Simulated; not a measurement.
Geometry relaxation of TiGe$_{53}$ (part 1 of 3)

- system: TiGe$_{53}$ (defect cell, 54 atoms in the cell)
- method: DFT PBE, scalar-relativistic, plane waves, PAW, spin-polarised

The structure derives from an entry of the Crystallography Open Database.

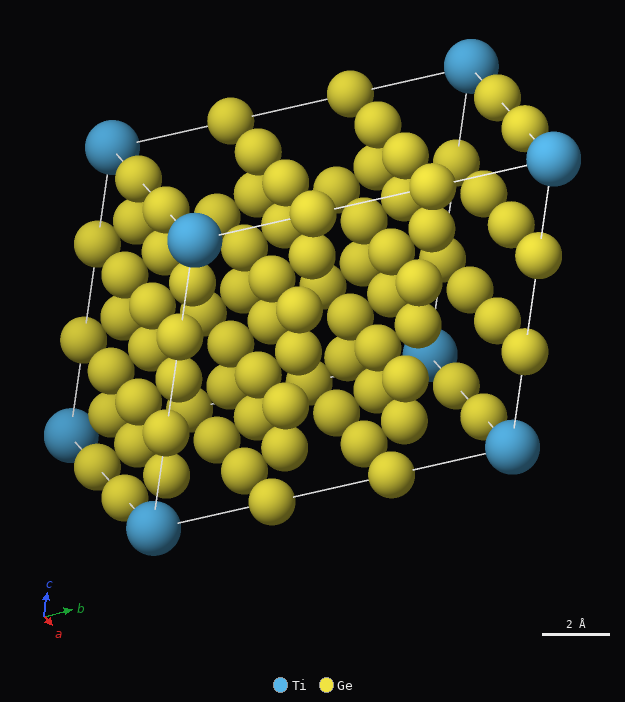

*The input geometry (spheres-only view of the cell of the calculation, seen slightly off an axis). An atom can appear more than once, as a periodic image.*

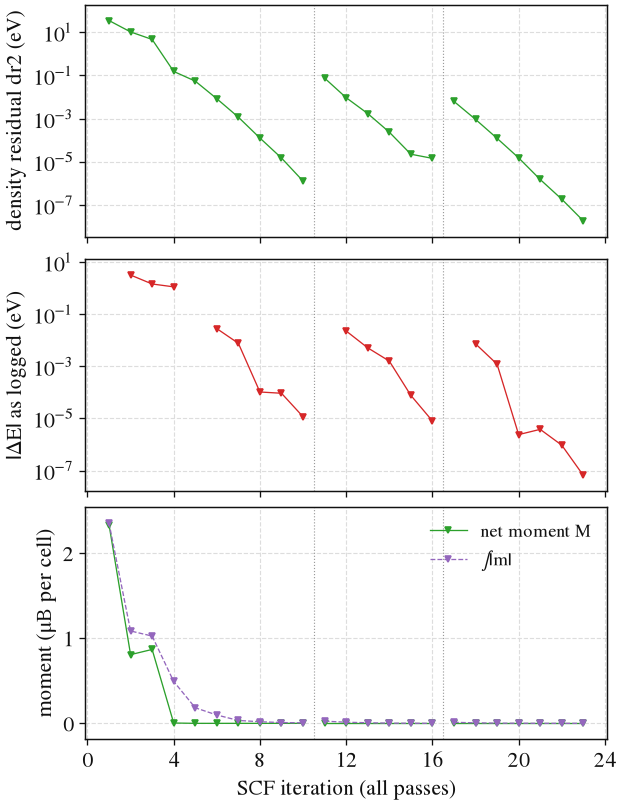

*Convergence of the self-consistent field: density residual dr2, size of the energy change and magnetic moment against the SCF iteration. The dotted lines part the SCF passes of the relaxation: geometry steps, rejected trials and re-solves on a re-selected basis.*

The passes take 10, 6 and 7 iterations. The net moment goes from 2.3 to 0.0 μB per cell, and ∫|m| falls to zero.

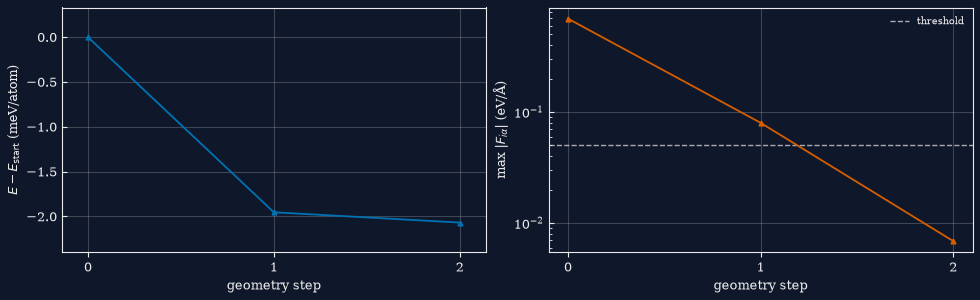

*Progress of the relaxation, step by step (the first geometry is step 0 here and step 1 in the log).*

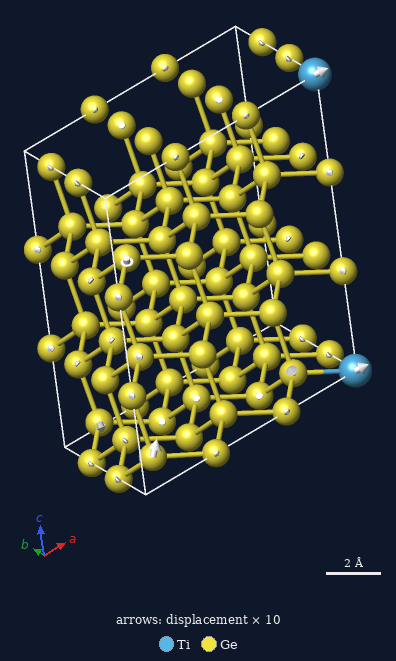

*The starting structure with the displacements as white arrows, magnified 10 times (ball-and-stick view of the cell of the calculation, seen slightly off an axis).*

The energy falls by 2.1 meV per atom in 2 geometry steps. Largest force component: 0.69 eV/Å at the start, 0.0069 eV/Å at the end. Ge28 moves most: 0.071 Å. Largest moves by element: Ge 0.071 Å, Ti 0.059 Å. The lattice vectors keep their values. Among the contacts that change: Ti1–Ge46 2.418 → 2.488 Å, Ti1–Ge34 2.550 → 2.488 Å, Ge8–Ge34 2.393 → 2.447 Å, Ge2–Ge28 2.500 → 2.448 Å. Among the angles that change: Ti1–Ge30–Ge12 110.8° → 108.4°, Ge6–Ge30–Ge12 108.4° → 110.5°. (Atoms are counted from 1 in the order of the input.)

The input that produced these results follows, with the program's output.

Input file
```yaml
crystal:
  lattice:
    - [0.0, 8.48673, 8.48673]
    - [8.48673, 0.0, 8.48673]
    - [8.48673, 8.48673, 0.0]
  atoms:
    - { symbol: Ti, position: [-0.0047444798, 0.0048501317, -0.0009226293], spin: 0.5 }
    - { symbol: Ge, position: [0.0, 0.0, 0.333333] }
    - { symbol: Ge, position: [0.0, 0.0, 0.666667] }
    - { symbol: Ge, position: [0.0, 0.333333, 0.0] }
    - { symbol: Ge, position: [0.0, 0.333333, 0.333333] }
    - { symbol: Ge, position: [0.0, 0.333333, 0.666667] }
    - { symbol: Ge, position: [0.0, 0.666667, 0.0] }
    - { symbol: Ge, position: [0.0, 0.666667, 0.333333] }
    - { symbol: Ge, position: [0.0, 0.666667, 0.666667] }
    - { symbol: Ge, position: [0.333333, 0.0, 0.0] }
    - { symbol: Ge, position: [0.333333, 0.0, 0.333333] }
    - { symbol: Ge, position: [0.333333, 0.0, 0.666667] }
    - { symbol: Ge, position: [0.333333, 0.333333, 0.0] }
    - { symbol: Ge, position: [0.333333, 0.333333, 0.333333] }
    - { symbol: Ge, position: [0.333333, 0.333333, 0.666667] }
    - { symbol: Ge, position: [0.333333, 0.666667, 0.0] }
    - { symbol: Ge, position: [0.333333, 0.666667, 0.333333] }
    - { symbol: Ge, position: [0.333333, 0.666667, 0.666667] }
    - { symbol: Ge, position: [0.666667, 0.0, 0.0] }
    - { symbol: Ge, position: [0.666667, 0.0, 0.333333] }
    - { symbol: Ge, position: [0.666667, 0.0, 0.666667] }
    - { symbol: Ge, position: [0.666667, 0.333333, 0.0] }
    - { symbol: Ge, position: [0.666667, 0.333333, 0.333333] }
    - { symbol: Ge, position: [0.666667, 0.333333, 0.666667] }
    - { symbol: Ge, position: [0.666667, 0.666667, 0.0] }
    - { symbol: Ge, position: [0.666667, 0.666667, 0.333333] }
    - { symbol: Ge, position: [0.666667, 0.666667, 0.666667] }
    - { symbol: Ge, position: [0.0827802503, 0.0884794593, 0.0782050644], spin: 0.5 }
    - { symbol: Ge, position: [0.083333, 0.083333, 0.416667] }
    - { symbol: Ge, position: [0.0832746961, 0.0800114556, 0.7505942851], spin: 0.5 }
    - { symbol: Ge, position: [0.083333, 0.416667, 0.083333] }
    - { symbol: Ge, position: [0.083333, 0.416667, 0.416667] }
    - { symbol: Ge, position: [0.083333, 0.416667, 0.75] }
    - { symbol: Ge, position: [0.0829121499, 0.7447202839, 0.0891396466], spin: 0.5 }
    - { symbol: Ge, position: [0.083333, 0.75, 0.416667] }
    - { symbol: Ge, position: [0.083333, 0.75, 0.75] }
    - { symbol: Ge, position: [0.416667, 0.083333, 0.083333] }
    - { symbol: Ge, position: [0.416667, 0.083333, 0.416667] }
    - { symbol: Ge, position: [0.416667, 0.083333, 0.75] }
    - { symbol: Ge, position: [0.416667, 0.416667, 0.083333] }
    - { symbol: Ge, position: [0.416667, 0.416667, 0.416667] }
    - { symbol: Ge, position: [0.416667, 0.416667, 0.75] }
    - { symbol: Ge, position: [0.416667, 0.75, 0.083333] }
    - { symbol: Ge, position: [0.416667, 0.75, 0.416667] }
    - { symbol: Ge, position: [0.416667, 0.75, 0.75] }
    - { symbol: Ge, position: [0.7484792165, 0.0881660778, 0.0809179043], spin: 0.5 }
    - { symbol: Ge, position: [0.75, 0.083333, 0.416667] }
    - { symbol: Ge, position: [0.75, 0.083333, 0.75] }
    - { symbol: Ge, position: [0.75, 0.416667, 0.083333] }
    - { symbol: Ge, position: [0.75, 0.416667, 0.416667] }
    - { symbol: Ge, position: [0.75, 0.416667, 0.75] }
    - { symbol: Ge, position: [0.75, 0.75, 0.083333] }
    - { symbol: Ge, position: [0.75, 0.75, 0.416667] }
    - { symbol: Ge, position: [0.75, 0.75, 0.75] }
magnetization:
  spin_polarized: true
basis:
  ecutwfc: 420
  fft_grid_basis: typed
kpoints:
  mp_grid: { grid: [1, 1, 1] }
hamiltonian:
  xc: pbe
  pseudopotentials: { kind: paw }
scf:
  occupations: { method: gaussian, width: 0.05 }
output:
  forces: true
  stress: false
  eigenvalues: false
  bader: false
  write_density: false
  volumetric_format: npy
  populations: true
relax:
  adjacent_minimum: "off"
  max_steps: 30
  f_tol: 0.05
```

Run as:
```bash
dft run input.yaml --threads 8 --pin off --max-ram 16384MiB --backend cpu --events-out ev --progress --plain --runs-dir out
```

What the program printed
```
settings of this run that can trade accuracy for cost: output.eigenvalues: false. Do not mix this run's numbers with those of runs without the same settings; the input reference describes each key
Engine: dft, x86_64-unknown-linux-gnu
Pseudopotentials: kind: paw
Pseudopotential: Ti, paw, valence charge 12, recommended cutoff 420 eV (normal), Ti.paw
Pseudopotential: Ge, paw, valence charge 14, recommended cutoff 420 eV (normal), Ge.paw
Functional definition: PBE
  parameter kappa = 0.804
  parameter beta = 0.06672455060314922
  exchange = pbe_x(kappa = kappa, mu = beta*pi^2/3)
  correlation = pbe_c(beta = beta)
Crystal: 54 atoms, lattice volume = 1222.506 Å³
Basis set: ecut = 420 eV, 23973 PW (Γ), exchange–correlation on 162×162×162 points (8 copies of the dense FFT grid, shifted against one another)
Bands: 454, of which v1, the nominal top of the filled ones, is band 377 counted from 1 (376 counted from 0)
Symmetry: 1 space group operations
Space group: P1 (ITA 1), of the structure as read, at distance tolerance 1.1e-4 Å
Magnetic group: BNS 1.1 (UNI 1), of the structure as read, at distance tolerance 1.1e-4 Å
k-points: 1
Non-local potential: Ti, projectors of the file, l = 0: 3, l = 1: 2, l = 2: 3, l = 3: 1
Non-local potential: Ge, projectors of the file, l = 0: 2, l = 1: 2, l = 2: 3, l = 3: 1
PAW form: soft (Blöchl's): semilocal exchange-correlation on the pseudo side does not see the compensation charge
PAW one-centre angular grid: Ti, 590 points (default); XC on 64 Gauss nodes
PAW one-centre angular grid: Ge, 590 points (default); XC on 64 Gauss nodes
Initial density: superposition of atomic densities (chi_scale 0.1, normalization cell, long waves kept (reshape's long-wave potential 0.12 eV rms))
Starting moments: Σ|m| = 2.5 μB on 5 of 54 sites
Initial wavefunctions: pseudopotential atomic-orbital guess
Functional: x = pbe(κ = 0.804, μ = 0.2195149727645171), c = pbe(β = 0.06672455060314922)
SCF iter   1: F=—  HF=-230107.473105 eV  |F-HF|=—  |Δ(HF+E_count)|=         —  Δρ=2.22e-2 (↑2.22e-2 ↓2.08e-2)  dr2=3.43e1  dr2_m=1.46e-1  M=2.335 μB ∫|m|=2.353 μB  β_m=0.30  ethr=3.10e-3  ⟨swp⟩=5.0  Hψ=3562  notcnv=0  defer=45
Mixer restart at iter 1: flushing history
preconditioner: auto → Resta (q_TF=auto, 2.517 Å⁻¹)  ε∞=2.7  [insulator: Δε(μ)=0.144 eV  Ē_g=22.132 eV  σ=0.050 eV  W_gap=0.56  n_scr=330 (ndim 8)  ℏωp=29.0 eV  f_vac=0.000  D(μ)=62.71/eV (n_scr^D=560)  ε∞_Penn≈2.7]
spin=Collinear: Resta preconditioning applied to the charge; magnetization (m = ρ↑ − ρ↓) channel mixes plain (no charge-response kernel on spin).
SCF iter   2: F=—  HF=-230110.620239 eV  |F-HF|=—  |Δ(HF+E_count)|=    3.15e0  Δρ=1.53e-2 (↑1.53e-2 ↓1.53e-2)  dr2=1.02e1  dr2_m=4.85e-2  M=0.807 μB ∫|m|=1.085 μB  β_m=0.42  ethr=3.10e-3  ⟨swp⟩=2.0  Hψ=1831  notcnv=0  defer=118
SCF iter   3: F=—  HF=-230112.052671 eV  |F-HF|=—  |Δ(HF+E_count)|=    1.43e0  Δρ=9.40e-3 (↑9.02e-3 ↓9.40e-3)  dr2=4.58e0  dr2_m=1.27e-2  M=0.868 μB ∫|m|=1.025 μB  β_m=0.65  ethr=1.36e-3  ⟨swp⟩=2.0  Hψ=1052  notcnv=0  defer=125
SCF iter   4: F=—  HF=-230113.161993 eV  |F-HF|=—  |Δ(HF+E_count)|=    1.11e0  Δρ=1.74e-3 (↑1.74e-3 ↓1.40e-3)  dr2=1.52e-1  dr2_m=1.07e-2  M=0.004 μB ∫|m|=0.492 μB  β_m=0.69  ethr=6.07e-4  ⟨swp⟩=2.0  Hψ=1131  notcnv=0  defer=128
SCF iter   5: F=—  HF=-230113.276351 eV  |F-HF|=—  |Δ(HF+E_count)|=         —  Δρ=1.85e-3 (↑1.85e-3 ↓1.03e-3)  dr2=5.43e-2  dr2_m=1.88e-2  M=0.000 μB ∫|m|=0.183 μB  β_m=0.69  ethr=2.02e-5  ⟨swp⟩=2.5  Hψ=1828  notcnv=0  defer=127
SCF iter   6: F=—  HF=-230113.304136 eV  |F-HF|=—  |Δ(HF+E_count)|=   2.78e-2  Δρ=7.13e-4 (↑7.13e-4 ↓4.74e-4)  dr2=8.34e-3  dr2_m=3.21e-3  M=0.000 μB ∫|m|=0.098 μB  β_m=0.85  ethr=7.20e-6  ⟨swp⟩=2.0  Hψ=1667  notcnv=0  defer=127
SCF iter   7: F=—  HF=-230113.311730 eV  |F-HF|=—  |Δ(HF+E_count)|=   7.59e-3  Δρ=1.57e-4 (↑1.35e-4 ↓1.57e-4)  dr2=1.17e-3  dr2_m=8.73e-5  M=0.000 μB ∫|m|=0.034 μB  β_m=0.73  ethr=1.11e-6  ⟨swp⟩=2.0  Hψ=1664  notcnv=0  defer=127
SCF iter   8: F=—  HF=-230113.311627 eV  |F-HF|=—  |Δ(HF+E_count)|=   1.03e-4  Δρ=4.92e-5 (↑4.19e-5 ↓4.92e-5)  dr2=1.27e-4  dr2_m=6.98e-6  M=0.000 μB ∫|m|=0.019 μB  β_m=0.76  ethr=1.56e-7  ⟨swp⟩=2.0  Hψ=1662  notcnv=0  defer=127
SCF iter   9: F=—  HF=-230113.311719 eV  |F-HF|=—  |Δ(HF+E_count)|=   9.21e-5  Δρ=1.80e-5 (↑1.80e-5 ↓1.72e-5)  dr2=1.51e-5  dr2_m=1.96e-6  M=0.000 μB ∫|m|=0.009 μB  β_m=0.79  ethr=1.68e-8  ⟨swp⟩=2.0  Hψ=1662  notcnv=0  defer=127
SCF iter  10: F=-230113.311731 eV  HF=-230113.311730 eV  |F-HF|=9.38e-7  |Δ(HF+E_count)|=   1.16e-5  Δρ=8.11e-6 (↑8.11e-6 ↓7.23e-6)  dr2=1.30e-6  dr2_m=4.22e-7  M=0.000 μB ∫|m|=0.006 μB  ethr=2.01e-9  ⟨swp⟩=1.0  Hψ=2578  notcnv=0
WARN: the starting moments were not kept: the SCF closed with an absolute magnetisation of 5.6e-3 μB, where they sum to 2.5 μB in size (5 sites). That is at most 0.1 of that sum. Measured as dr2_m measures the in/out step, that magnetisation stands 5.9e-7 eV from none, at or under the dr2_threshold of 6.3e-5 eV: it is no larger than a step whose dr2_m would equal this threshold. The system may hold no moment; this SCF shows only that its start led to no more than that. To try another start: raise the starting moments (crystal.atoms[].spin, magnetization.per_species, magnetization.initial_magnetization, or on a non-collinear deck that types none of these the spinor_matrix: blocks that start its atoms; where the total moment is fixed, keep their sum and leave initial_magnetization as it is; typed ones take the place of any that the run laid by itself, positive ones on a crystal's lanthanoids without a Hubbard term where scf.initial_density.shell_occupations: [] is typed) or, if the notice of its spin-set hold's release reads "site moments contracting" or "site moments show no strong build", lengthen the hold (scf.mixing.spin_hold: { on: { confirm: 4 } }). Each may lead to a state that holds a moment. A second SCF, from the converged charge density, with the starting moments and any scf.initial_density.shell_occupations laid on it anew, would have followed, and was not run: the deck does not ask for one (magnetization.retry_lost_moments is false, the default). To let it run, set magnetization.retry_lost_moments: true and run the deck again, where that key's refused combinations let it; where memory then withholds it, that run's warning says so.
SCF 1 converged in 10 iterations: F = -230113.311731 eV  dr2 = 1.30e-6
  greatest PAW one-centre occupation: 0.999 electrons in one spin orbital (limit 2), on the Ti atom at site 0 (counted from 0), in its partial waves of l = 0
relax step   1: F+E_penalty+E_count = -230113.31173137 eV  Δ(F+E_penalty+E_count) = +0.000e0 eV  max|allowed force component| = 6.921e-1 eV/Å  Δτ_max = 0.0000 Å  (10 SCF iters, dr2 threshold 6.25e-5 eV, accepted)
Initial density: handed on by an earlier stage of this run
Starting moments: Σ|m| = 2.5 μB on 5 of 54 sites; this step starts from the density that it was given
Initial wavefunctions: those handed on with the density
iter 1 solved again at ethr=9.86e-6 eV; its pass at ethr=3.10e-3 eV (dr2=7.43e-2 eV) is discarded
SCF iter   1: F=—  HF=-230113.387912 eV  |F-HF|=—  |Δ(HF+E_count)|=         —  Δρ=2.47e-3 (↑1.94e-3 ↓2.47e-3)  dr2=7.46e-2  dr2_m=3.19e-2  M=0.000 μB ∫|m|=0.026 μB  β_m=0.65  ethr=9.86e-6  ⟨swp⟩=2.0  Hψ=2411  notcnv=0  defer=132
preconditioner: auto → Resta (q_TF=auto, 2.517 Å⁻¹)  ε∞=2.7  [insulator: Δε(μ)=0.249 eV  Ē_g=22.213 eV  σ=0.050 eV  W_gap=1.00  n_scr=330 (ndim 8)  ℏωp=29.0 eV  f_vac=0.093  D(μ)=0.15/eV (n_scr^D=0)  ε∞_Penn≈2.7]
spin=Collinear: Resta preconditioning applied to the charge; magnetization (m = ρ↑ − ρ↓) channel mixes plain (no charge-response kernel on spin).
SCF iter   2: F=—  HF=-230113.410448 eV  |F-HF|=—  |Δ(HF+E_count)|=   2.25e-2  Δρ=8.46e-4 (↑7.73e-4 ↓8.46e-4)  dr2=9.30e-3  dr2_m=4.21e-3  M=0.000 μB ∫|m|=0.013 μB  β_m=0.57  ethr=9.86e-6  ⟨swp⟩=2.0  Hψ=1668  notcnv=0  defer=132
SCF iter   3: F=—  HF=-230113.415533 eV  |F-HF|=—  |Δ(HF+E_count)|=   5.09e-3  Δρ=3.69e-4 (↑3.41e-4 ↓3.69e-4)  dr2=1.72e-3  dr2_m=7.45e-4  M=0.000 μB ∫|m|=0.007 μB  β_m=0.68  ethr=1.23e-6  ⟨swp⟩=2.0  Hψ=1662  notcnv=0  defer=132
SCF iter   4: F=—  HF=-230113.417117 eV  |F-HF|=—  |Δ(HF+E_count)|=   1.58e-3  Δρ=5.86e-5 (↑5.86e-5 ↓5.26e-5)  dr2=2.38e-4  dr2_m=4.84e-6  M=0.000 μB ∫|m|=0.002 μB  β_m=0.73  ethr=2.28e-7  ⟨swp⟩=2.0  Hψ=1662  notcnv=0  defer=132
SCF iter   5: F=—  HF=-230113.417193 eV  |F-HF|=—  |Δ(HF+E_count)|=   7.64e-5  Δρ=1.89e-5 (↑1.89e-5 ↓1.79e-5)  dr2=2.27e-5  dr2_m=3.70e-7  M=0.000 μB ∫|m|=0.001 μB  β_m=0.77  ethr=3.16e-8  ⟨swp⟩=2.0  Hψ=1662  notcnv=0  defer=132
SCF iter   6: F=-230113.417188 eV  HF=-230113.417201 eV  |F-HF|=1.30e-5  |Δ(HF+E_count)|=   7.99e-6  Δρ=1.16e-5 (↑1.16e-5 ↓1.11e-5)  dr2=1.46e-5  dr2_m=2.91e-8  M=0.000 μB ∫|m|=0.000 μB  ethr=3.02e-9  ⟨swp⟩=2.0  Hψ=2580  notcnv=0
the starting moments were not kept: the SCF closed with an absolute magnetisation of 3.8e-4 μB, where they sum to 2.5 μB in size (5 sites). That is at most 0.1 of that sum. Measured as dr2_m measures the in/out step, that magnetisation stands 3.9e-9 eV from none, at or under the dr2_threshold of 3.0e-5 eV: it is no larger than a step whose dr2_m would equal this threshold.
SCF 2 converged in 6 iterations: F = -230113.417188 eV  dr2 = 1.46e-5
relax step   2: F+E_penalty+E_count = -230113.41718822 eV  Δ(F+E_penalty+E_count) = -1.055e-1 eV  max|allowed force component| = 7.991e-2 eV/Å  Δτ_max = 0.0669 Å  (6 SCF iters, dr2 threshold 2.99e-5 eV, accepted)
```

The run behind this (54 atoms in its input) needed 24 s of wall time on 8 threads of Intel Xeon 6975P-C (Granite Rapids), with a peak memory of 3.2 GiB. The host was shared, and the program was a development build.
